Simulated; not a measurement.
# NaErSe2: spectral function in the small cell's zone

Aim: the bands of NaErSe2 unfolded onto the small cell's zone, to see what the superstructure does to them. Spin–orbit coupling is left out of the bands unless a step names it.

Method: DFT, LDA+U, plane-wave PAW, default files, scalar-relativistic.

In doubt: a part-filled 4f shell, where there is one, can sit in one of many states, so energies may not be the lowest and differences between runs may mislead; derivatives with an open 4f shell can jump between states, which bears on forces and vibrations.

## Step 1: Set-up

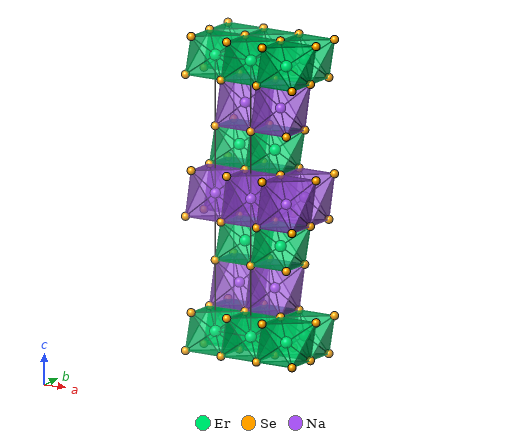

Start, viewed slightly off an axis; erbium green, selenium orange, sodium purple. 2×1×1 cells are drawn. This picture shows the conventional cell, with its axes. Some periodic images of atoms are drawn too.

## Step 2: Unfolding onto the small cell

The supercell folds the bands of 2 small cells together. Projecting each state on the small cell's wave vectors undoes that and gives the initial-state part of what angle-resolved photoemission maps, without matrix elements.

input.yaml reads:

```yaml
crystal:
  lattice:
    - [2.0407924725, 1.1782520834, 6.9205825849]
    - [-2.0407924725, 1.1782520834, 6.9205825849]
    - [0.0, -2.3565041667, 6.9205825849]
  atoms:
    - { symbol: Er, position: [0.0, 0.0, 0.0], spin: 3.0 }
    - { symbol: Se, position: [0.74298579, 0.74298579, 0.74298579] }
    - { symbol: Se, position: [0.25701421, 0.25701421, 0.25701421] }
    - { symbol: Na, position: [0.5, 0.5, 0.5] }
magnetization:
  spin_polarized: true
kpoints:
  mp_grid: { grid: [8, 8, 8] }
  band_path:
    path:
      - [[0.0, 0.0, 0.0], [0.5, 0.5, 0.5], [0.814009, 0.185991, 0.5]]
      - [[0.5, -0.185991, 0.185991], [0.5, 0.0, 0.0], [0.0, 0.0, 0.0], [0.342995, -0.342995, 0.0]]
      - [[0.657005, 0.0, 0.342995], [0.5, 0.0, 0.5], [0.0, 0.0, 0.0]]
    npoints: 7
scf:
  occupations: { method: fermi_dirac, width: 0.02 }
  n_extra_bands: 10
hamiltonian:
  xc: lda
  pseudopotentials: { kind: paw }
  hubbard: [{ species: Er, l: f, u_eff: 6 }]
output:
  forces: true
  stress: true
  dos:
    projected: true
    de: 0.05
    e_range: [-30, 12]
    nscf_kmesh: { grid: [10, 10, 10] }
  fatbands: true
  eigenstates:
    kpoints:
      - [0.0, 0.0, 0.0]
      - [-0.04268392, -0.04371458, -0.08433717]
      - [-0.08536783, -0.08742917, -0.16867433]
      - [-0.12805175, -0.13114375, -0.2530115]
      - [-0.17073567, -0.17485833, -0.33734867]
      - [-0.21341958, -0.21857292, -0.42168583]
      # [... 46 more points ...]
      - [-0.34131167, -0.43489867, 0.07763033]
      - [-0.42675933, -0.47973683, 0.03279217]
    e_range: [-12.0, 8.0]
    unfold: { supercell_matrix: [[1, 1, -2], [1, 0, -2], [0, 1, -2]] }
```

Run with:

```sh
dft run input.yaml --threads 4 --pin off --max-ram 8192MiB --backend cpu --events-out ev --progress --plain --runs-dir out
```

Numbers of over 12 decimals in the logs are rounded to 6 here.

Log:

```text
basis.fft_grid_basis auto: the FFT boxes are laid along the combinations [[1, 0, -1], [0, 1, -1], [0, 0, 1]] of the cell's own vectors, 4.082, 4.082 and 7.311 Å long. The dense box has 30×30×50 points. Along the cell's own vectors, as sized, it would have 50×50×50, 2.78 times as many. Of the 12 symmetry operations that the crystal satisfies within crystal.symmetry.tolerance (time reversal apart; of a slab, those that [...]
Er: projections on atomic orbitals take those of the free atom [Kr 4d10] 4f12 5s2 5p6 5d0 6s2, of charge +0.00 (hamiltonian.pseudopotentials.projection_atoms); the dataset's partial waves leave at most 1.3e-4 of an orbital's norm unspanned inside its sphere
Se: projections on atomic orbitals take those of the free atom [Ar] 3d10 4s2 4p4, of charge +0.00 (hamiltonian.pseudopotentials.projection_atoms); the dataset's partial waves leave at most 2.3e-6 of an orbital's norm unspanned inside its sphere
Na: projections on atomic orbitals take those of the free atom [He] 2s2 2p6 3s1, of charge +0.00 (hamiltonian.pseudopotentials.projection_atoms); the dataset's partial waves leave at most 1.8e-8 of an orbital's norm unspanned inside its sphere
scf.n_extra_bands = 10 over 32 filled bands (N_el = 63.0): the run solves 42 bands
Engine: dft, x86_64-unknown-linux-gnu
Pseudopotentials: kind: paw
Pseudopotential: Er, paw, valence charge 22, recommended cutoff 420 eV (normal), Er.paw
Pseudopotential: Se, paw, valence charge 16, recommended cutoff 420 eV (normal), Se.paw
Pseudopotential: Na, paw, valence charge 9, recommended cutoff 420 eV (normal), Na.paw
Functional definition: SPW92
  exchange = slater_x
  correlation = pw_c
Crystal: 4 atoms, lattice volume = 99.846 Å³
Basis set: ecut = 420 eV, 1955 PW (Γ), FFT grids on a1−a3, a2−a3, a3
Bands: 42, of which v1, the nominal top of the filled ones, is band 32 counted from 1 (31 counted from 0)
Symmetry: 12 space group operations
Space group: R-3m (ITA 166), of the structure as read, at distance tolerance 4.6e-5 Å
Magnetic group: BNS 166.97 (UNI 1327), of the structure as read, at distance tolerance 4.6e-5 Å
k-points: 65 of 512
Non-local potential: Er, projectors of the file, l = 0: 3, l = 1: 2, l = 2: 2, l = 3: 3
Non-local potential: Se, projectors of the file, l = 0: 2, l = 1: 2, l = 2: 3, l = 3: 1
Non-local potential: Na, projectors of the file, l = 0: 3, l = 1: 2, l = 2: 1
PAW form: soft (Blöchl's): semilocal exchange-correlation on the pseudo side does not see the compensation charge
PAW frozen core: Er, regenerated for the run's functional, and the local potential with it (the file was generated under x = pbe(κ = 0.804, μ = 0.219515), c = pbe(β = 0.066725))
PAW frozen core: Se, regenerated for the run's functional, and the local potential with it (the file was generated under x = pbe(κ = 0.804, μ = 0.219515), c = pbe(β = 0.066725))
PAW frozen core: Na, regenerated for the run's functional, and the local potential with it (the file was generated under x = pbe(κ = 0.804, μ = 0.219515), c = pbe(β = 0.066725))
PAW one-centre angular grid: Er, 590 points (default); XC on 64 Gauss nodes
PAW one-centre angular grid: Se, 590 points (default); XC on 64 Gauss nodes
PAW one-centre angular grid: Na, 110 points (default); XC on 64 Gauss nodes
Initial density: superposition of atomic densities (chi_scale 0.1, normalization cell, long waves kept (reshape's long-wave potential 0.03 eV rms))
Initial wavefunctions: pseudopotential atomic-orbital guess
Functional: x = slater, c = lda
SCF iter   1: F=—  HF=-24104.196554 eV  |F-HF|=—  |Δ(HF+E_count)|=         —  Δρ=4.22e-2 (↑4.22e-2 ↓3.49e-2)  dr2=1.28e1  dr2_m=3.13e-2  M=2.622 μB ∫|m|=2.636 μB  β_m=0.30  ethr=3.10e-3  ⟨swp⟩=5.8  Hψ=20687  notcnv=0  defer=27
preconditioner: auto → Kerker (q_TF=auto, 2.527 Å⁻¹)  [metal: Δε(μ)=0.020 eV  Ē_g=11.498 eV  σ=0.020 eV  W_gap=0.24  n_scr=28 (ndim 8)  ℏωp=19.3 eV  f_vac=0.009  D(μ)=1.68/eV (n_scr^D=2)]
spin=Collinear: Kerker preconditioning applied to the charge; magnetization (m = ρ↑ − ρ↓) channel mixes plain (no charge-response kernel on spin).
SCF iter   2: F=—  HF=-24101.949166 eV  |F-HF|=—  |Δ(HF+E_count)|=    2.25e0  Δρ=2.60e-2 (↑2.60e-2 ↓2.12e-2)  dr2=3.73e0  dr2_m=1.23e-1  M=2.833 μB ∫|m|=2.834 μB  β_m=0.42  ethr=3.10e-3  ⟨swp⟩=3.0  Hψ=10289  notcnv=0  defer=2
SCF iter   3: F=—  HF=-24101.114345 eV  |F-HF|=—  |Δ(HF+E_count)|=   8.35e-1  Δρ=1.44e-2 (↑1.44e-2 ↓1.33e-2)  dr2=6.64e-1  dr2_m=9.09e-2  M=2.938 μB ∫|m|=2.940 μB  β_m=0.49  ethr=3.10e-3  ⟨swp⟩=2.9  Hψ=9022  notcnv=0  defer=1
SCF iter   4: F=—  HF=-24101.119417 eV  |F-HF|=—  |Δ(HF+E_count)|=   5.07e-3  Δρ=1.58e-2 (↑3.85e-3 ↓1.58e-2)  dr2=2.27e-1  dr2_m=5.30e-2  M=3.000 μB ∫|m|=3.014 μB  β_m=0.72  ethr=1.05e-3  ⟨swp⟩=3.2  Hψ=12074  notcnv=0
SCF iter   5: F=—  HF=-24101.264501 eV  |F-HF|=—  |Δ(HF+E_count)|=   1.45e-1  Δρ=2.22e-3 (↑2.22e-3 ↓1.86e-3)  dr2=3.44e-2  dr2_m=1.15e-4  M=3.000 μB ∫|m|=3.066 μB  β_m=0.64  ethr=3.60e-4  ⟨swp⟩=3.0  Hψ=12877  notcnv=0
SCF iter   6: F=—  HF=-24101.253519 eV  |F-HF|=—  |Δ(HF+E_count)|=   1.10e-2  Δρ=1.05e-3 (↑1.01e-3 ↓1.05e-3)  dr2=5.21e-3  dr2_m=2.04e-4  M=3.000 μB ∫|m|=3.050 μB  β_m=0.82  ethr=5.47e-5  ⟨swp⟩=3.0  Hψ=11230  notcnv=0
SCF iter   7: F=—  HF=-24101.264224 eV  |F-HF|=—  |Δ(HF+E_count)|=   1.07e-2  Δρ=1.19e-3 (↑3.95e-4 ↓1.19e-3)  dr2=4.69e-3  dr2_m=2.59e-4  M=3.000 μB ∫|m|=3.020 μB  β_m=0.91  ethr=8.26e-6  ⟨swp⟩=2.1  Hψ=10873  notcnv=0
SCF iter   8: F=—  HF=-24101.265494 eV  |F-HF|=—  |Δ(HF+E_count)|=   1.27e-3  Δρ=4.12e-4 (↑2.41e-4 ↓4.12e-4)  dr2=1.41e-3  dr2_m=3.20e-5  M=3.000 μB ∫|m|=3.012 μB  β_m=0.96  ethr=7.45e-6  ⟨swp⟩=2.0  Hψ=10786  notcnv=0
SCF iter   9: F=—  HF=-24101.265068 eV  |F-HF|=—  |Δ(HF+E_count)|=   4.26e-4  Δρ=1.21e-4 (↑1.21e-4 ↓1.09e-4)  dr2=1.71e-4  dr2_m=1.29e-6  M=3.000 μB ∫|m|=3.012 μB  β_m=0.93  ethr=2.24e-6  ⟨swp⟩=2.0  Hψ=7823  notcnv=0
SCF iter  10: F=—  HF=-24101.264890 eV  |F-HF|=—  |Δ(HF+E_count)|=   1.78e-4  Δρ=4.65e-5 (↑4.65e-5 ↓4.63e-5)  dr2=1.85e-5  dr2_m=3.08e-8  M=3.000 μB ∫|m|=3.013 μB  β_m=0.96  ethr=2.71e-7  ⟨swp⟩=2.0  Hψ=8392  notcnv=0
Symmetry: 4 space group operations
k-points: 150 of 512
Initial density: handed on by an earlier stage of this run
SCF iter   1: F=—  HF=-24101.283707 eV  |F-HF|=—  |Δ(HF+E_count)|=         —  Δρ=1.29e-2 (↑4.91e-5 ↓1.29e-2)  dr2=1.96e-2  dr2_m=3.79e-2  M=3.000 μB ∫|m|=3.008 μB  ethr=1.59e-6  ⟨swp⟩=9.1  Hψ=75231  notcnv=0  defer=728
iteration 1: the SCF starts in the orbital order of the open f shells that the search before it chose, by its bands or by converging an SCF in each of two, with that order's moments; no other order was found more than 0.2 meV higher (one found slightly lower counts as degenerate)
preconditioner: auto → Resta (q_TF=auto, 2.527 Å⁻¹)  ε∞=4.2  [insulator: Δε(μ)=1.583 eV  Ē_g=10.873 eV  σ=0.020 eV  W_gap=1.00  n_scr=28 (ndim 8)  ℏωp=19.3 eV  f_vac=0.072  D(μ)=0.00/eV (n_scr^D=0)  ε∞_Penn≈4.2]
spin=Collinear: Resta preconditioning applied to the charge; magnetization (m = ρ↑ − ρ↓) channel mixes plain (no charge-response kernel on spin).
SCF iter   2: F=—  HF=-24101.295227 eV  |F-HF|=—  |Δ(HF+E_count)|=   1.15e-2  Δρ=1.92e-3 (↑1.44e-3 ↓1.92e-3)  dr2=2.57e-2  dr2_m=6.20e-5  M=3.000 μB ∫|m|=3.011 μB  β_m=0.30  ethr=1.59e-6  ⟨swp⟩=4.5  Hψ=38003  notcnv=0
SCF iter   3: F=—  HF=-24101.287836 eV  |F-HF|=—  |Δ(HF+E_count)|=   7.39e-3  Δρ=4.59e-4 (↑4.59e-4 ↓4.55e-4)  dr2=3.95e-3  dr2_m=5.54e-6  M=3.000 μB ∫|m|=3.009 μB  β_m=0.34  ethr=1.59e-6  ⟨swp⟩=3.0  Hψ=31772  notcnv=0  defer=376
SCF iter   4: F=—  HF=-24101.287039 eV  |F-HF|=—  |Δ(HF+E_count)|=   7.97e-4  Δρ=2.22e-4 (↑2.22e-4 ↓1.61e-4)  dr2=6.83e-4  dr2_m=4.53e-6  M=3.000 μB ∫|m|=3.009 μB  β_m=0.43  ethr=1.59e-6  ⟨swp⟩=2.0  Hψ=16520  notcnv=0  defer=489
SCF iter   5: F=—  HF=-24101.286880 eV  |F-HF|=—  |Δ(HF+E_count)|=         —  Δρ=1.08e-4 (↑7.06e-5 ↓1.08e-4)  dr2=1.71e-5  dr2_m=3.70e-6  M=3.000 μB ∫|m|=3.009 μB  β_m=0.43  ethr=1.08e-6  ⟨swp⟩=2.3  Hψ=16086  notcnv=0  defer=769
Mixer restart at iter 5: flushing history
SCF iter   6: F=—  HF=-24101.286886 eV  |F-HF|=—  |Δ(HF+E_count)|=   6.09e-6  Δρ=9.16e-5 (↑4.07e-5 ↓9.16e-5)  dr2=8.23e-6  dr2_m=2.55e-6  M=3.000 μB ∫|m|=3.009 μB  β_m=0.56  ethr=2.72e-8  ⟨swp⟩=2.0  Hψ=17133  notcnv=0  defer=769
SCF iter   7: F=—  HF=-24101.286895 eV  |F-HF|=—  |Δ(HF+E_count)|=   8.79e-6  Δρ=4.54e-5 (↑6.25e-6 ↓4.54e-5)  dr2=2.11e-6  dr2_m=4.61e-7  M=3.000 μB ∫|m|=3.009 μB  β_m=0.78  ethr=1.31e-8  ⟨swp⟩=2.0  Hψ=21902  notcnv=0  defer=768
SCF iter   8: F=—  HF=-24101.286895 eV  |F-HF|=—  |Δ(HF+E_count)|=   3.96e-7  Δρ=1.45e-5 (↑1.45e-5 ↓1.41e-5)  dr2=6.50e-7  dr2_m=2.37e-9  M=3.000 μB ∫|m|=3.009 μB  β_m=0.67  ethr=3.35e-9  ⟨swp⟩=2.5  Hψ=22534  notcnv=0  defer=764
SCF iter   9: F=—  HF=-24101.286894 eV  |F-HF|=—  |Δ(HF+E_count)|=   3.01e-7  Δρ=7.41e-6 (↑1.84e-6 ↓7.41e-6)  dr2=7.77e-8  dr2_m=1.27e-8  M=3.000 μB ∫|m|=3.009 μB  β_m=0.83  ethr=1.03e-9  ⟨swp⟩=2.8  Hψ=22796  notcnv=0  defer=767
SCF iter  10: F=-24101.286894 eV  HF=-24101.286894 eV  |F-HF|=5.76e-8  |Δ(HF+E_count)|=   4.05e-8  Δρ=3.26e-6 (↑2.49e-6 ↓3.26e-6)  dr2=2.29e-8  dr2_m=3.18e-10  M=3.000 μB ∫|m|=3.009 μB  ethr=1.23e-10  ⟨swp⟩=8.0  Hψ=69536  notcnv=0
SCF 1 converged in 10 iterations: F = -24101.286894 eV  dr2 = 2.29e-8
  greatest PAW one-centre occupation: 1.000 electrons in one spin orbital (limit 2), on the Se atom at site 2 (counted from 0), in its partial waves of l = 2
NSCF: frozen V_eff on 52 k-points
NSCF: frozen V_eff on 282 k-points
[...]
SCF converged after 20 iterations (10 of them in the search for the orbital order of the open f shells)
Magnetization: 3.0000 μB (33.0000 up, 30.0000 down)
Absolute magnetization: 3.0054 μB (∫|ρ↑−ρ↓|, with the PAW one-centre terms)
Spin contamination: 0.0025 ħ² per cell (⟨S²⟩ above its minimum at these occupations)
Per-site moments (μB) at R_I (Å): [(2.960168, 1.171370), (0.00374501, 1.171370), (0.00374501, 1.171370), (-0.000177457, 1.242415)]
Free energy (F): -24101.286894 eV
Harris-Foulkes:  -24101.286894 eV  (|F-HF|=5.76e-8)
Internal energy: -24101.286894 eV  (E = F + TS)
E sigma→0 (E₀):  -24101.286894 eV
Fermi energy:    7.961355 eV
--- Per-component energies (eV) ---
  E_band       = -1071.924896
  E_kinetic    = 749.073390
  E_local      = -11387.402572  (includes V_loc(G=0)·N_el)
  E_nonlocal   = -411.545440
  E_hartree    = 5110.001637
  E_xc         = -445.989238
  E_vxc        = -483.405114  (∫ρ·V_xc dr)
  E_hubbard    = 0.294069  (on-site DFT+U / exact-exchange correction)
  E_vhub       = -32.550856  (the Hubbard potential's part of the band-sum identity)
  E_paw        = -10786.954664  (= ΣΔE_a)
  E_vpaw       = 273.891679  (= ΣTr[D̂ρ^β])
  E_aug_tail   = -0.001199  (compensation charges beyond the density's cutoff)
  E_ewald      = -6935.213315
  E_core_change = 6.450437  (= ΣΔE_core)
  E_smearing   = -0.000000  (= −TS)
  E_closure    = 0.000000  (closes the sum)
  Σ components = -24101.286894   (vs F -24101.286894, Δ=0.00e0)
--- Forces (eV/Å), atoms counted from 1 ---
  atom   1  Er    -0.00000000     0.00000000     0.00000000
  atom   2  Se     0.01877347    -0.01083887    -0.23553801
  atom   3  Se    -0.01877347     0.01083887     0.23553801
  atom   4  Na    -0.00000000     0.00000000     0.00000000
  max |Σ_I F_I| component: 1.58e-30 eV/Å
--- Stress (GPa, compression-positive) ---
       -3.103766      -0.089120       0.103126
       -0.089120      -3.206673      -0.059540
        0.103155      -0.059557      -3.059259
  P = ⅓ Tr σ = -3.1232 GPa (-31.232 kbar)
--- Band table (eV; the first three rows and the last of 300) ---
  k-point 0 ↑: bands = [... 28 lower, 5.9235, 5.9259, 7.4234, 7.6508, 7.6580, 10.4682, 10.5545, 10.5602, ... 6 higher]
  k-point 1 ↑: bands = [... 28 lower, 5.6502, 5.9638, 6.7866, 7.4180, 7.4504, 10.4078, 10.8564, 10.9005, ... 6 higher]
  k-point 2 ↑: bands = [... 28 lower, 5.2794, 5.5170, 6.0164, 7.0321, 7.1095, 10.0812, 11.2769, 11.5342, ... 6 higher]
  k-point 149 ↓: bands = [... 28 lower, 7.3564, 7.4676, 8.4351, 8.5194, 8.5954, 10.6722, 10.8372, 10.8375, ... 6 higher]
Occupation matrices written to <dir>
```

It took 58 s on 4 threads of Intel Xeon Platinum 8488C (Sapphire Rapids), shared host; peak memory 1.8 GiB.

In the SCF lines HF is the Harris–Foulkes energy and dr2 the Hartree energy of the density residual, in eV; the loop may stop once dr2 is under the threshold and the program's other checks hold. Hψ counts applications of the Hamiltonian.

This step gave:

| Item | Value |
| --- | --- |
| free energy | -24101.2869 eV |
| Fermi energy | 7.961 eV |
| gap by band count | 0.6783 eV |
| magnetization | 3.000 μB |
| absolute magnetization | 3.005 μB |
| site moments | 2.960, 0.003745, 0.003745, -1.77e-4 μB |
| symmetry operations | 4 |
| pressure | -3.123 GPa |
| zero of energy | Fermi level |
| share of occupied states in no projected shell | 0.0032 of the occupied states in the window |
| DOS at the Fermi level | 0 states/eV/cell |

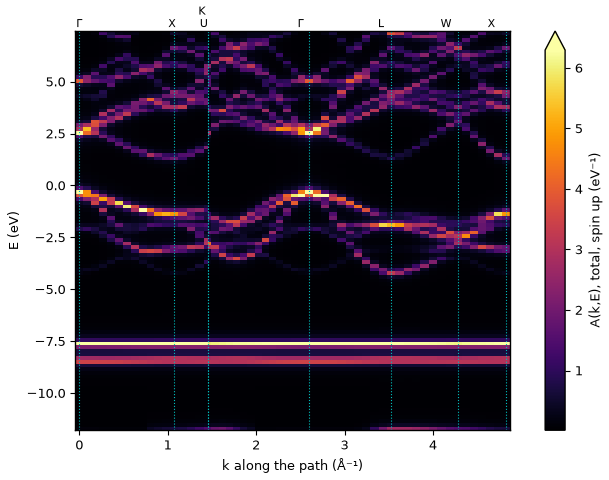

A(k,E), total, spin up over k along the path and E. Zero: Fermi level.

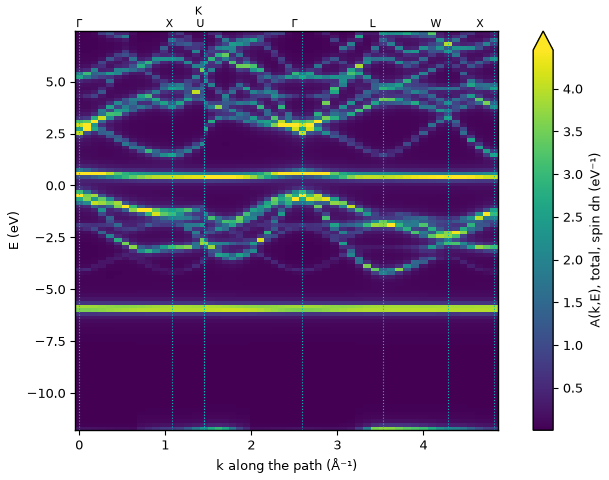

A(k,E), total, spin dn over k along the path and E. Zero: Fermi level.

The electronic bands at the labelled points (eV, zero at the Fermi level; # counts the bands kept):

| point | up #13 | up #14 | up #15 | up #16 | down #12 | down #13 | down #14 | down #15 |
| --- | --- | --- | --- | --- | --- | --- | --- | --- |
| Γ | -0.54 | -0.31 | -0.30 | 2.51 | -0.36 | 0.56 | 0.62 | 0.66 |
| T | -1.98 | -0.43 | -0.42 | 2.54 | -0.49 | 0.48 | 0.56 | 0.64 |
| H2 | -2.26 | -1.82 | -1.55 | 2.85 | -1.51 | 0.40 | 0.43 | 0.51 |
| jump to H0 | -2.26 | -1.82 | -1.55 | 2.85 | -1.51 | 0.40 | 0.43 | 0.51 |
| L | -2.02 | -1.72 | -1.16 | 1.77 | -1.11 | 0.40 | 0.45 | 0.52 |
| Γ | -0.54 | -0.31 | -0.30 | 2.51 | -0.36 | 0.56 | 0.62 | 0.66 |
| S0 | -2.21 | -1.86 | -1.59 | 2.87 | -1.56 | 0.40 | 0.43 | 0.51 |
| jump to S2 | -2.21 | -1.86 | -1.59 | 2.87 | -1.54 | 0.39 | 0.43 | 0.51 |
| F | -1.83 | -1.42 | -1.31 | 1.35 | -1.34 | 0.38 | 0.51 | 0.51 |
| Γ | -0.54 | -0.31 | -0.30 | 2.51 | -0.36 | 0.56 | 0.62 | 0.66 |

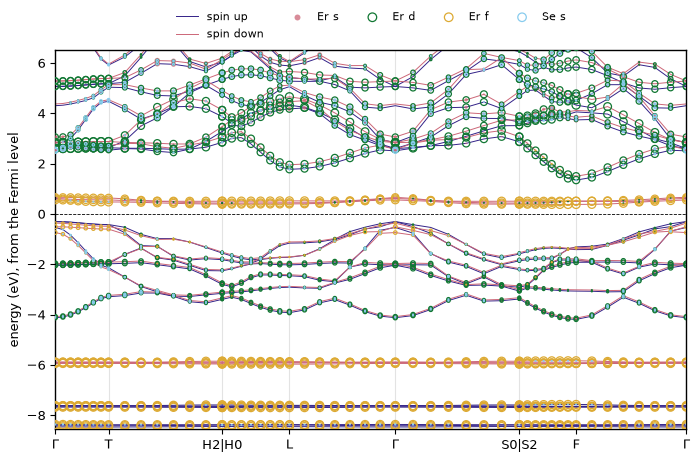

Electronic bands along the path; the two colours are the two spins; dots are coloured as in the legend, and their area grows with the weight.

Peaks of A(k,E) at the labelled points: for each region the eleven nearest the zero at most, each over 6 % of that point's highest, and the highest may be left out; weight and spread sum the levels within three half widths or 0.3 eV, so near peaks share levels. Peaks of the spectral function, the first 40 of 66 rows:

| point | weight on | E (eV) | A (1/eV) | weight near the peak | rms spread of levels (eV) |
| --- | --- | --- | --- | --- | --- |
| Γ | total | -4.1 | 0.885 | 0.227 | 0.021 |
| Γ | total | -2 | 1.966 | 0.551 | 0.032 |
| Γ | total | -0.74 | 4.607 | 2.592 | 0.102 |
| Γ | total | -0.52 | 8.938 | 5.408 | 0.153 |
| Γ | total | -0.32 | 11.22 | 4.579 | 0.099 |
| Γ | total | 0.62 | 5.534 | 1.672 | 0.042 |
| Γ | total | 2.56 | 11.35 | 5.132 | 0.138 |
| Γ | total | 2.84 | 9.041 | 4.836 | 0.171 |
| Γ | total | 3.04 | 3.888 | 2.598 | 0.096 |
| Γ | total | 5.08 | 5.277 | 2.404 | 0.108 |
| Γ | total | 5.28 | 5.465 | 2.404 | 0.108 |
| X | total | -4.16 | 0.597 | 0.142 | 0.024 |
| X | total | -3.04 | 6.912 | 1.88 | 0.024 |
| X | total | -1.82 | 2.128 | 0.526 | 0.049 |
| X | total | -1.44 | 8.718 | 3.696 | 0.081 |
| X | total | -1.3 | 8.658 | 3.696 | 0.081 |
| X | total | 0.46 | 4.893 | 1.511 | 0.043 |
| X | total | 1.36 | 3.625 | 1.468 | 0.077 |
| X | total | 1.5 | 3.653 | 1.468 | 0.077 |
| X | total | 3.76 | 4.921 | 1.818 | 0.072 |
| X | total | 3.84 | 5.028 | 1.881 | 0.089 |
| X | total | 4.36 | 2.581 | 1.011 | 0.108 |
| U | total | -3.66 | 1.794 | 0.454 | 0.023 |
| U | total | -2.82 | 6.989 | 3.077 | 0.095 |
| U | total | -2.66 | 6.675 | 3.077 | 0.095 |
| U | total | -1.96 | 4.206 | 1.111 | 0.027 |
| U | total | -1.46 | 2.524 | 0.545 | 0.001 |
| U | total | -1.12 | 3.537 | 0.892 | 0.021 |
| U | total | 0.44 | 4.841 | 1.497 | 0.043 |
| U | total | 1.84 | 2.605 | 1.116 | 0.092 |
| U | total | 2.02 | 2.636 | 1.116 | 0.092 |
| U | total | 3.96 | 2.207 | 1.153 | 0.083 |
| U | total | 4.12 | 3.484 | 1.617 | 0.169 |
| K | total | -3.58 | 0.728 | 0.149 | 0.028 |
| K | total | -2.88 | 7.388 | 3.395 | 0.081 |
| K | total | -2.78 | 8.408 | 3.395 | 0.081 |
| K | total | -2.24 | 3.224 | 0.757 | 0.019 |
| K | total | -1.78 | 1.494 | 1.007 | 0.134 |
| K | total | -1.46 | 5.718 | 1.496 | 0.021 |
| K | total | 0.42 | 4.653 | 1.503 | 0.048 |

(Part 1 of 2 ends here.)

[Logs are printed without paths, hosts, clocks, repeated set-up lines and the standing remarks that a program may print on its own settings, such as how far it seeks lower states.]

[Hosts, paths, dates, database ids (printed as entryN), source tags and the programs' standing remarks are cut or masked in the printed files.]

[Maps of the electrostatic potential energy from the program leave out the sawtooth potential of an applied field or a dipole correction, so their vacuum need not be flat; work functions include it.]
